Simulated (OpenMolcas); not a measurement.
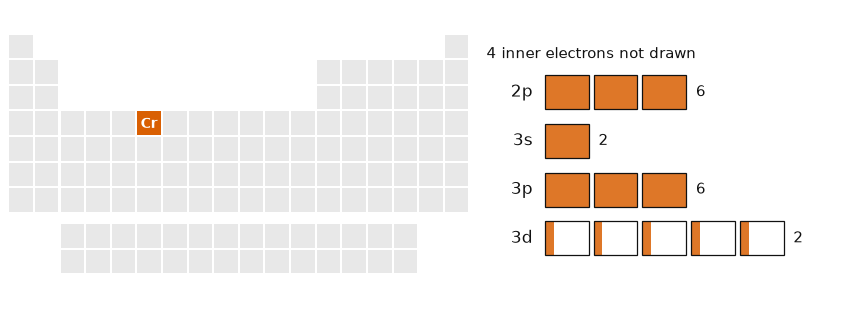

*Left, the place of chromium in the periodic table; right, the outer shells of the leading configuration of the lowest level: a box for each of the 2l + 1 orbitals, shaded by the share of the shell that is filled, with the electron count at the right.*

**Cr⁴⁺: multiconfigurational calculation**

- system: Cr⁴⁺, among 4 point charges of −2 e at 1.65 Å, tetrahedron (Td), whose field is part of the energies.
- method: state-averaged SS-CASPT2, IPEA shift 0.25, imaginary shift 0.1 hartree, closed shells 3s 3p correlated, active space 2 electrons in the shell 3d, basis ANO-RCC-VDZP, DKH2 scalar Hamiltonian, spin-orbit coupling by RASSI with atomic mean-field integrals (OpenMolcas)

### The program's output (extracts)
```
--- CASPT2 ---
Orbital specifications:
      -----------------------

      Symmetry species                           1
                                                 a
      Frozen orbitals                            5
      Inactive orbitals                          4
      Active orbitals                            5
      Secondary orbitals                        20
      Deleted orbitals                           0
      Number of basis functions                 34
Type of calculation                        SS-CASPT2
      Fock operator                              state-specific
      IPEA shift                                 0.25
      Real shift                                 0.00
      Imaginary shift                            0.10
      The input orbitals will be transformed to quasi-canonical
Reference energy:       -1056.2863729379
      E2 (Non-variational):      -0.2278907521
      Shift correction:          -0.0000619440
      E2 (Variational):          -0.2279526960
      Total energy:           -1056.5143256339
      Residual norm:              0.0000000611
      Reference weight:           0.96510
      Contributions to the CASPT2 correlation energy
      Active & Virtual Only:         -0.0033061232
      One Inactive Excited:          -0.0769570003
      Two Inactive Excited:          -0.1476276286
Reference energy:       -1056.2719536099
      E2 (Non-variational):      -0.2299385768
      Shift correction:          -0.0000657581
      E2 (Variational):          -0.2300043350
      Total energy:           -1056.5019579448
      Residual norm:              0.0000004339
      Reference weight:           0.96427
      Contributions to the CASPT2 correlation energy
      Active & Virtual Only:         -0.0035197774
      One Inactive Excited:          -0.0780822999
      Two Inactive Excited:          -0.1483364995
::    CASPT2 Root  1     Total energy:  -1056.51432563
::    CASPT2 Root  2     Total energy:  -1056.50195794
::    CASPT2 Root  3     Total energy:  -1056.50125311
::    CASPT2 Root  4     Total energy:  -1056.50168949
::    CASPT2 Root  5     Total energy:  -1056.48966787
::    CASPT2 Root  6     Total energy:  -1056.49112730
::    CASPT2 Root  7     Total energy:  -1056.48967828
::    CASPT2 Root  8     Total energy:  -1056.42624574
::    CASPT2 Root  9     Total energy:  -1056.42624951
::    CASPT2 Root 10     Total energy:  -1056.42637185
--- CASPT2 ---
Orbital specifications:
      -----------------------

      Symmetry species                           1
                                                 a
      Frozen orbitals                            5
      Inactive orbitals                          4
      Active orbitals                            5
      Secondary orbitals                        20
      Deleted orbitals                           0
      Number of basis functions                 34
Type of calculation                        SS-CASPT2
      Fock operator                              state-specific
      IPEA shift                                 0.25
      Real shift                                 0.00
      Imaginary shift                            0.10
      The input orbitals will be transformed to quasi-canonical
Reference energy:       -1056.2069069088
      E2 (Non-variational):      -0.2418845824
      Shift correction:          -0.0000739648
      E2 (Variational):          -0.2419585472
      Total energy:           -1056.4488654560
      Residual norm:              0.0000002651
      Reference weight:           0.96139
      Contributions to the CASPT2 correlation energy
      Active & Virtual Only:         -0.0081148705
      One Inactive Excited:          -0.0781148580
      Two Inactive Excited:          -0.1556548540
Reference energy:       -1056.2069069088
      E2 (Non-variational):      -0.2417640349
      Shift correction:          -0.0000738914
      E2 (Variational):          -0.2418379263
      Total energy:           -1056.4487448351
      Residual norm:              0.0000002677
      Reference weight:           0.96143
      Contributions to the CASPT2 correlation energy
      Active & Virtual Only:         -0.0081148853
      One Inactive Excited:          -0.0781130284
      Two Inactive Excited:          -0.1555361211
::    CASPT2 Root  1     Total energy:  -1056.44886546
::    CASPT2 Root  2     Total energy:  -1056.44874484
::    CASPT2 Root  3     Total energy:  -1056.43869943
::    CASPT2 Root  4     Total energy:  -1056.43814111
::    CASPT2 Root  5     Total energy:  -1056.43874734
::    CASPT2 Root  6     Total energy:  -1056.40550198
::    CASPT2 Root  7     Total energy:  -1056.39968766
::    CASPT2 Root  8     Total energy:  -1056.40122125
::    CASPT2 Root  9     Total energy:  -1056.40050003
::    CASPT2 Root 10     Total energy:  -1056.39224559
::    CASPT2 Root 11     Total energy:  -1056.39225631
::    CASPT2 Root 12     Total energy:  -1056.38888281
::    CASPT2 Root 13     Total energy:  -1056.38910405
::    CASPT2 Root 14     Total energy:  -1056.38899627
::    CASPT2 Root 15     Total energy:  -1056.26010047
```

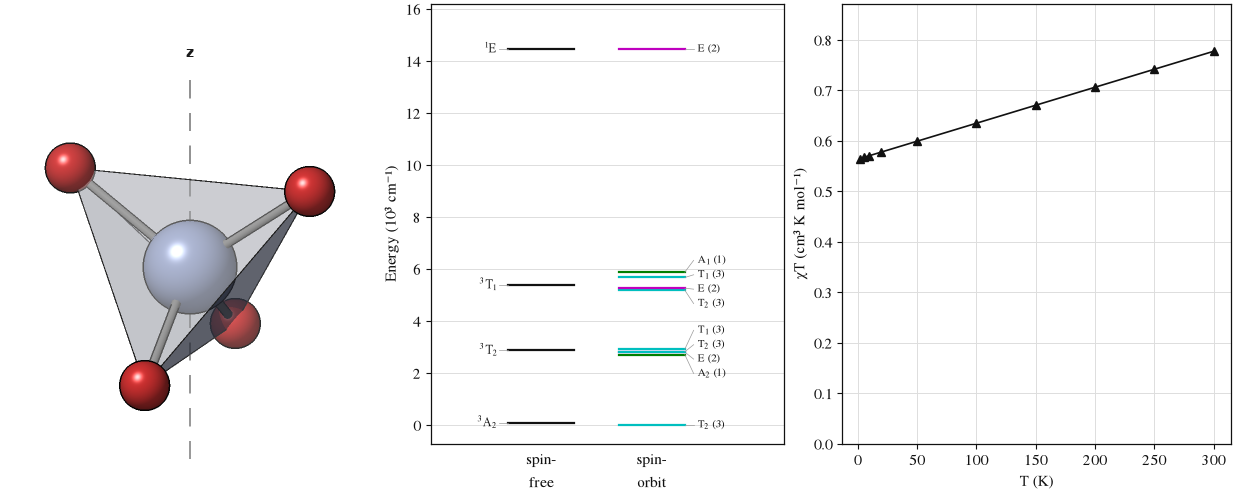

*Cr⁴⁺ (3d²) among 4 point charges of −2 e at 1.65 Å, arranged as: tetrahedron (Td), with its levels and susceptibility. Labels give the representation in O, Td, D4 or D3 as the site allows (double group for half-integer spin) where it could be assigned and, in brackets, the degeneracy; spin-free states, where drawn, share the zero of the spin-orbit levels. Powder susceptibility by Van Vleck's formula.*

The ground level is T₂, 3-fold degenerate, 100 % from states of spin multiplicity 3. The next level lies at 2,710 cm⁻¹ (A₂). The lowest spin-free state is ³A₂, from the free-ion F term; of the same spin there follow at 2,790 cm⁻¹ (³T₂) and 5,300 cm⁻¹ (³T₁) above it. χT is 0.565 cm³ K mol⁻¹ at 2 K and 0.777 at 300 K, an effective moment of 2.49 μB.

### The input
```
&GATEWAY
Coord
1

Cr 0.0 0.0 0.0
Basis=ANO-RCC-VDZP
Group=NoSym
NoMove
AngMom=0.0 0.0 0.0
AMFI
XField
4 Angstrom 0
0.952628 0.952628 0.952628 -2.000000
0.952628 -0.952628 -0.952628 -2.000000
-0.952628 0.952628 -0.952628 -2.000000
-0.952628 -0.952628 0.952628 -2.000000
&SEWARD
&RASSCF
FileOrb=start.orb
Symmetry=1
Spin=3
nActEl=2 0 0
Inactive=9
Ras2=5
CIRoot=10 10 1
SDav=10
CIMx=300
Iter=120 100
PrWF=0.3
OrbListing=Nothing
MaxOrb=0
>>> COPY $Project.JobIph JOB001
&RASSCF
FileOrb=start.orb
Symmetry=1
Spin=1
nActEl=2 0 0
Inactive=9
Ras2=5
CIRoot=15 15 1
SDav=15
CIMx=300
Iter=120 100
PrWF=0.3
OrbListing=Nothing
MaxOrb=0
>>> COPY $Project.JobIph JOB002
&RASSI
NrOfJobIphs=2 10 15
1 2 3 4 5 6 7 8 9 10
1 2 3 4 5 6 7 8 9 10 11 12 13 14 15
IphNames
JOB001
JOB002
EJob
SpinOrbit
DIPRint=1.0
SOCoupling=1000.0
Subsets=2
Property=9
'ANGMOM' 1 'ANGMOM' 2 'ANGMOM' 3 'MLTPL  1' 1 'MLTPL  1' 2 'MLTPL  1' 3
'AMFI' 1 'AMFI' 2 'AMFI' 3
SOProperty=3
'ANGMOM' 1 'ANGMOM' 2 'ANGMOM' 3
>>> COPY JOB001 $Project.JobIph
&CASPT2
Multistate=10 1 2 3 4 5 6 7 8 9 10
NoMult
Frozen=5
IPEA=0.25
Imaginary=0.1
MaxIter=60
WThr=0.0 0.3 0.05
PrWF=0.5
NoMix
>>> COPY JOB002 $Project.JobIph
&CASPT2
Multistate=15 1 2 3 4 5 6 7 8 9 10 11 12 13 14 15
NoMult
Frozen=5
IPEA=0.25
Imaginary=0.1
MaxIter=60
WThr=0.0 0.3 0.05
PrWF=0.5
NoMix
```

The file start.orb holds starting orbitals from an earlier step. A driver script formed the levels outside the program, from RASSI's spin-orbit matrix and the CASPT2 energies (for multi-state variants, the effective Hamiltonian), averaged over the components of each term or state. The log and the time are those of the CASPT2 step.

Run as:
```bash
OMP_NUM_THREADS=1 MOLCAS_MEM=1689 MOLCAS_PROJECT=a pymolcas a.inp > a.log  # once for each step of the input, in one work folder
```

### Results in brief

```
                                 quantity                                                                 value
                                  outcome              converged; degenerate states are split by up to 337 cm⁻¹
      energy of the lowest spin-free term                                                   −1056.51433 hartree
    energy of the lowest spin-orbit level                                                   −1056.51473 hartree
                CASPT2 correlation energy                                                       −0.2280 hartree
largest spread among components of a term                                                            336.6 cm⁻¹
                  lowest reference weight                                                                 0.954
                                 hardware  1 thread of Arm Neoverse V1, 24 GiB of memory available, shared host
                                wall time                                                                 2.2 s
```

### Notes

The components of ¹T1, which symmetry makes degenerate, are split by 337 cm⁻¹ in CASPT2, and those of 3 more by over 50 cm⁻¹. This is an artefact; the levels of such states rest on averages and are uncertain by about as much. To bear in mind: point charges lack covalency, field too small at true ligand charges.
